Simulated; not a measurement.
## Single-point calculation of Hf$_{2}$N

Hf$_{2}$N (6 atoms in the cell), computed with DFT PBEsol, scalar-relativistic, plane waves, PAW, no spin polarisation.

The structure derives from a Materials Project entry. It belongs to a series of runs on one base structure; here: bulk in the cell of the (1 1 0) plane. Figures and captions count atoms from 1; the log counts them from 0 in places.

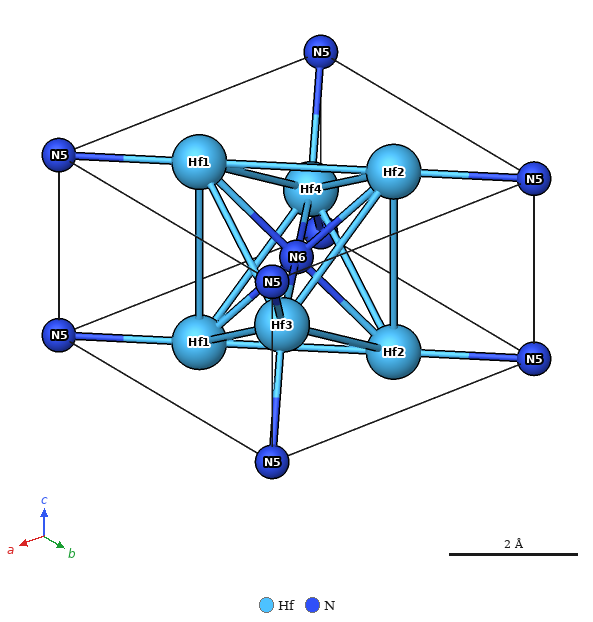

**Figure 1.** The structure as given in the input (ball-and-stick view of the cell of the calculation, set on other vectors, seen at an oblique angle; atoms are numbered from 1 in the order of the input). An atom can appear more than once, as a periodic image. Near neighbours in the periodic cell (some may lie outside the picture): Hf has 11 Hf at 3.06 to 3.23 Å and 3 N at 2.21 to 2.22 Å; N has 6 Hf at 2.21 to 2.22 Å.

### Input
```yaml
crystal:
  lattice:
    - [3.2274489607, 0.0, 0.0]
    - [0.0, 7.4890229864, 0.0]
    - [0.0, 3.7445114932, 3.7445114932]
  atoms:
    - { symbol: Hf, position: [0.0, 0.7045366965, 0.590926607] }
    - { symbol: Hf, position: [0.0, 0.2954633035, 0.409073393] }
    - { symbol: Hf, position: [0.5, 0.2045366965, 0.0] }
    - { symbol: Hf, position: [0.5, 0.7954633035, 0.0] }
    - { symbol: "N", position: [0.0, 0.0, 0.0] }
    - { symbol: "N", position: [0.5, 0.5, 0.0] }
basis:
  ecutwfc: 420
kpoints:
  mp_grid: { grid: [11, 5, 9] }
hamiltonian:
  xc: pbesol
scf:
  occupations: { method: gaussian, width: 0.1 }
output:
  forces: true
  stress: true
  eigenvalues: true
```

Command:
```bash
dft run input.yaml --threads 4 --pin off --max-ram 9216MiB --backend cpu --events-out ev --progress --plain --runs-dir out
```

### What the program printed
```
Warning: crystal.symmetry: narrowed to the stabiliser of the k-point mesh — unitary ops 16 → 4; excluded 12 operations that carry a point of the 11×5×9 mesh (shift [0, 0, 0]) off the mesh (the run samples exactly the mesh kpoints.mp_grid names, as under crystal.symmetry.detect: false, and its converged state has the mesh's symmetry, not the crystal's; ε∞, the Born charges and the force constants of a linear response (`dielectric:` by the response, `phonons.method: dfpt`) are averaged over those of the crystal's operations that the state keeps within a tolerance, where `mesh_tensors`, `unaveraged_element` or `gamma_mean_max_change_ev_ang2` stands beside them; a row that `dielectric.field_direction` solves alone is averaged likewise, with nothing beside; a Γ-centred mesh of equal divisions is mapped onto itself by every operation and keeps the whole group, as does a half-shifted one under kpoints.further_shifts: images)
Engine: dft, x86_64-unknown-linux-gnu
Pseudopotentials: kind: paw
Pseudopotential: Hf, paw, valence charge 26, recommended cutoff 420 eV (normal), Hf.paw
Pseudopotential: N, paw, valence charge 5, recommended cutoff 420 eV (normal), N.paw
Functional definition: PBEsol
  exchange = pbesol_x
  correlation = pbesol_c
Crystal: 6 atoms, lattice volume = 90.506 Å³
Basis set: ecut = 420 eV, 1795 PW (Γ), exchange–correlation on 48×108×72 points (8 copies of the dense FFT grid, shifted against one another)
Bands: 69, of which v1, the nominal top of the filled ones, is band 57 counted from 1 (56 counted from 0)
Symmetry: 4 space group operations
k-points: 138 of 495
Non-local potential: Hf, projectors of the file, l = 0: 3, l = 1: 2, l = 2: 2, l = 3: 3
Non-local potential: N, projectors of the file, l = 0: 2, l = 1: 2, l = 2: 1
PAW form: soft (Blöchl's): semilocal exchange-correlation on the pseudo side does not see the compensation charge
PAW frozen core: Hf, regenerated for the run's functional, and the local potential with it (the file was generated under x = pbe(κ = 0.804, μ = 0.2195149727645171), c = pbe(β = 0.06672455060314922))
PAW frozen core: N, regenerated for the run's functional, and the local potential with it (the file was generated under x = pbe(κ = 0.804, μ = 0.2195149727645171), c = pbe(β = 0.06672455060314922))
PAW one-centre angular grid: Hf, 590 points (default); XC on 64 Gauss nodes
PAW one-centre angular grid: N, 110 points (default); XC on 64 Gauss nodes
Initial density: superposition of atomic densities (neutral atoms: chi_scale 0, normalization atom), corrected by the library's trained network
Initial wavefunctions: pseudopotential atomic-orbital guess
Functional: x = pbesol(κ = 0.804, μ = 0.12345679012345678), c = pbesol(β = 0.046)
SCF iter   1: F=—  HF=-63157.101362 eV  |F-HF|=—  |Δ(HF+E_count)|=         —  Δρ=6.62e-3  dr2=1.92e-2  ethr=1.77e-3  ⟨swp⟩=4.6  Hψ=27750  notcnv=0  defer=179
preconditioner: auto → Kerker (q_TF=auto, 2.835 Å⁻¹)  [metal: Δε(μ)=0.011 eV  Ē_g=17.836 eV  σ=0.100 eV  W_gap=0.06  n_scr=38 (ndim 8)  ℏωp=40.2 eV  f_vac=0.000  D(μ)=2.67/eV (n_scr^D=18)]
SCF iter   2: F=—  HF=-63157.100079 eV  |F-HF|=—  |Δ(HF+E_count)|=   1.28e-3  Δρ=4.08e-3  dr2=7.83e-3  ethr=1.69e-5  ⟨swp⟩=2.0  Hψ=13895  notcnv=0  defer=253
SCF iter   3: F=—  HF=-63157.099838 eV  |F-HF|=—  |Δ(HF+E_count)|=   2.41e-4  Δρ=8.55e-4  dr2=5.51e-4  ethr=6.87e-6  ⟨swp⟩=2.3  Hψ=15549  notcnv=0  defer=253
SCF iter   4: F=—  HF=-63157.099418 eV  |F-HF|=—  |Δ(HF+E_count)|=   4.21e-4  Δρ=3.76e-4  dr2=9.70e-5  ethr=4.84e-7  ⟨swp⟩=2.0  Hψ=16687  notcnv=0  defer=253
SCF iter   5: F=—  HF=-63157.099382 eV  |F-HF|=—  |Δ(HF+E_count)|=   3.58e-5  Δρ=1.62e-4  dr2=1.86e-5  ethr=8.51e-8  ⟨swp⟩=2.1  Hψ=14433  notcnv=0  defer=253
SCF iter   6: F=—  HF=-63157.099380 eV  |F-HF|=—  |Δ(HF+E_count)|=   2.42e-6  Δρ=3.45e-5  dr2=1.63e-6  ethr=1.63e-8  ⟨swp⟩=2.0  Hψ=12031  notcnv=0  defer=253
SCF iter   7: F=—  HF=-63157.099379 eV  |F-HF|=—  |Δ(HF+E_count)|=   3.53e-7  Δρ=1.03e-5  dr2=1.40e-7  ethr=1.43e-9  ⟨swp⟩=2.0  Hψ=14633  notcnv=0  defer=253
SCF iter   8: F=-63157.099379 eV  HF=-63157.099379 eV  |F-HF|=1.64e-8  |Δ(HF+E_count)|=   5.07e-8  Δρ=3.76e-6  dr2=1.74e-8  ethr=8.77e-11  ⟨swp⟩=9.3  Hψ=41810  notcnv=0
SCF 1 converged in 8 iterations: F = -63157.099379 eV  dr2 = 1.74e-8
  greatest PAW one-centre occupation: 0.998 electrons in one spin orbital (limit 2), on the Hf atom at site 3 (counted from 0), in its partial waves of l = 3
SCF converged after 8 iterations
Free energy (F): -63157.099379 eV
Harris-Foulkes:  -63157.099379 eV  (|F-HF|=1.64e-8)
Internal energy: -63157.085951 eV  (E = F + TS)
E sigma→0 (E₀):  -63157.092665 eV
Entropy (-TS):   -0.013429 eV (-2.238 meV/atom)
Fermi energy:    21.173422 eV
--- Per-component energies (eV) ---
  E_band       = 411.277915
  E_kinetic    = 1963.675575
  E_local      = -19854.063652  (includes V_loc(G=0)·N_el)
  E_nonlocal   = -4862.527395
  E_hartree    = 9372.626980
  E_xc         = -1313.249121
  E_vxc        = -1220.720314  (∫ρ·V_xc dr)
  E_paw        = -27474.251923  (= ΣΔE_a)
  E_vpaw       = 5639.658149  (= ΣTr[D̂ρ^β])
  E_aug_tail   = 0.000184  (compensation charges beyond the density's cutoff)
  E_ewald      = -20994.357163
  E_core_change = 5.060564  (= ΣΔE_core)
  E_smearing   = -0.013429  (= −TS)
  E_closure    = 0.000000  (closes the sum)
  Σ components = -63157.099379   (vs F -63157.099379, Δ=0.00e0)
--- Forces (eV/Å), atoms counted from 1 ---
  atom   1  Hf     0.00000000    -0.00047045     0.00554092
  atom   2  Hf     0.00000000     0.00047045    -0.00554092
  atom   3  Hf     0.00000000    -0.03161546     0.00671448
  atom   4  Hf     0.00000000     0.03161546    -0.00671448
  atom   5  N      0.00000000     0.00000000     0.00000000
  atom   6  N      0.00000000     0.00000000     0.00000000
  max |Σ_I F_I| component: 8.67e-19 eV/Å
--- Stress (GPa, compression-positive) ---
       -0.016290       0.000000       0.000000
        0.000000       0.007308      -0.022354
        0.000000      -0.022354       0.046862
  P = ⅓ Tr σ = 0.0126 GPa (0.126 kbar)
--- Band table (eV; the first three rows and the last of 138) ---
  k-point 0: bands = ["-40.4413", "-40.3730", "-40.3725", "-40.3427", "-9.9693", "-9.4499", "-9.3867", "-9.3860", "-9.1513", "-8.9973", "-8.9058", "-8.9057", "-8.7807", "-8.7800", "-8.7762", "-8.7410", "4.9527", "6.7841", "9.5995", "9.6057", "9.6059", "9.6252", "9.6374", "9.6489", "9.6495", "9.6506", "9.6509", "9.6538", "9.6588", "9.6605", "9.6618", "9.6620", "9.6627", "9.6780", "9.6799", "9.6804", "9.6902", "9.6908", "9.6910", "9.6930", "9.6978", "9.7174", "9.7178", "9.7283", "9.7287", "9.7625", "14.3606", "14.3611", "15.6062", "16.3884", "16.6518", "16.6531", "17.7082", "19.0209", "21.0828", "21.9657", "22.2205", "22.3210", "22.3216", "22.7583", "22.9539", "22.9547", "23.9544", "24.3250", "24.4696", "24.4699", "27.3759", "27.3764", "27.9124"]
  k-point 1: bands = ["-40.4375", "-40.3749", "-40.3732", "-40.3440", "-9.9330", "-9.4428", "-9.4058", "-9.3540", "-9.1375", "-8.9887", "-8.9129", "-8.9064", "-8.8219", "-8.8025", "-8.7830", "-8.7540", "5.0601", "6.6760", "9.6027", "9.6078", "9.6108", "9.6269", "9.6383", "9.6386", "9.6427", "9.6516", "9.6528", "9.6529", "9.6542", "9.6591", "9.6623", "9.6673", "9.6700", "9.6753", "9.6790", "9.6853", "9.6888", "9.6890", "9.6914", "9.6922", "9.7037", "9.7149", "9.7158", "9.7269", "9.7271", "9.7612", "14.4165", "14.4728", "15.7047", "16.1072", "16.5831", "16.9832", "17.5425", "19.1042", "20.7633", "21.7898", "21.8700", "22.2842", "22.5318", "23.0584", "23.1052", "23.1952", "24.0915", "24.2017", "24.3856", "24.9356", "26.5850", "27.1460", "27.5705"]
  k-point 2: bands = ["-40.4268", "-40.3806", "-40.3736", "-40.3488", "-9.8315", "-9.4481", "-9.4087", "-9.2761", "-9.0988", "-8.9761", "-8.9332", "-8.9303", "-8.9080", "-8.8626", "-8.8049", "-8.7944", "5.3377", "6.4112", "9.6112", "9.6127", "9.6201", "9.6280", "9.6306", "9.6320", "9.6408", "9.6519", "9.6530", "9.6553", "9.6567", "9.6578", "9.6613", "9.6677", "9.6702", "9.6737", "9.6771", "9.6854", "9.6870", "9.6893", "9.6912", "9.6948", "9.7083", "9.7101", "9.7130", "9.7236", "9.7239", "9.7552", "14.5565", "14.7673", "15.7263", "15.9707", "16.4175", "17.1768", "17.6334", "19.3461", "20.1722", "21.1010", "21.8196", "22.4868", "22.7393", "22.7478", "23.5259", "23.6308", "23.8110", "24.0141", "24.9898", "25.6961", "25.7956", "26.5436", "26.6448"]
  k-point 137: bands = ["-40.3750", "-40.3744", "-40.3564", "-40.3560", "-9.6413", "-9.6362", "-9.4893", "-9.4866", "-9.2577", "-9.2494", "-9.0447", "-9.0416", "-8.9598", "-8.9566", "-8.8781", "-8.8754", "6.1453", "6.1534", "9.6307", "9.6311", "9.6362", "9.6367", "9.6454", "9.6459", "9.6491", "9.6496", "9.6538", "9.6543", "9.6643", "9.6650", "9.6702", "9.6704", "9.6765", "9.6769", "9.6815", "9.6816", "9.6866", "9.6870", "9.6908", "9.6913", "9.6943", "9.6948", "9.7001", "9.7002", "9.7612", "9.7618", "14.3078", "14.3357", "16.3736", "16.3799", "17.1473", "17.1771", "19.2003", "19.2065", "20.0036", "20.0303", "20.4302", "20.4398", "22.6943", "22.7368", "25.1083", "25.1375", "25.5524", "25.6287", "26.5923", "26.6386", "27.3820", "27.4079", "27.7860"]
```

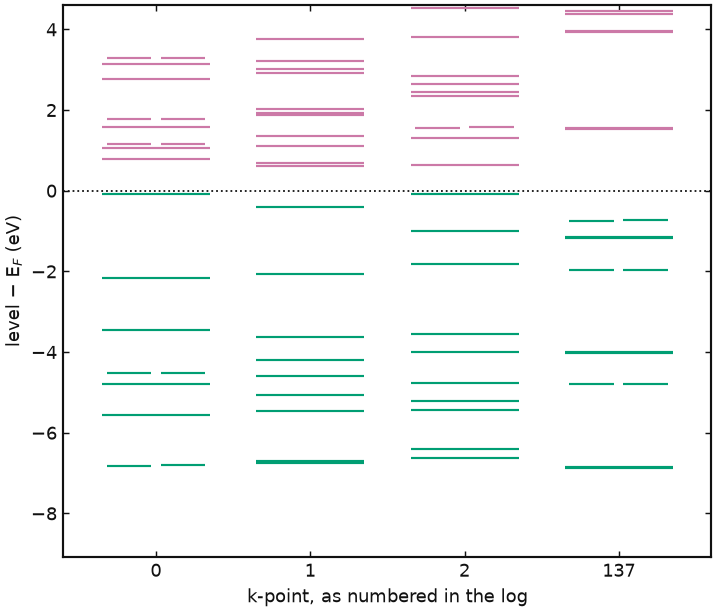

**Figure 2.** Kohn–Sham levels near the Fermi level (dotted) at the few k-points that the log prints; levels within 0.02 eV of each other stand side by side. The system is metallic on the full mesh.

### Key numbers

```json
{"quantity": "outcome", "value": "converged"}
{"quantity": "space group (tolerance 0.01 Å)", "value": "P4₂/mnm (136)"}
{"quantity": "electrons treated", "value": "114"}
{"quantity": "free energy", "value": "−63157.0994 eV"}
{"quantity": "Fermi energy", "value": "21.173 eV"}
{"quantity": "gap on the k-point mesh", "value": "none (metallic)"}
{"quantity": "pressure", "value": "0.01 GPa"}
{"quantity": "largest force (length of the vector)", "value": "0.032 eV/Å"}
{"quantity": "hardware", "value": "4 threads of Intel Xeon @ 2.50GHz (Skylake/Cascade Lake), 189 GiB of memory available, shared host"}
{"quantity": "wall time", "value": "23 s (CPU time 85 s)"}
{"quantity": "peak memory", "value": "0.92 GiB"}
```

### Notes

The program warns: the k-point mesh lowers the symmetry that the run can use. Spin–orbit coupling is left out, which matters for Hf.
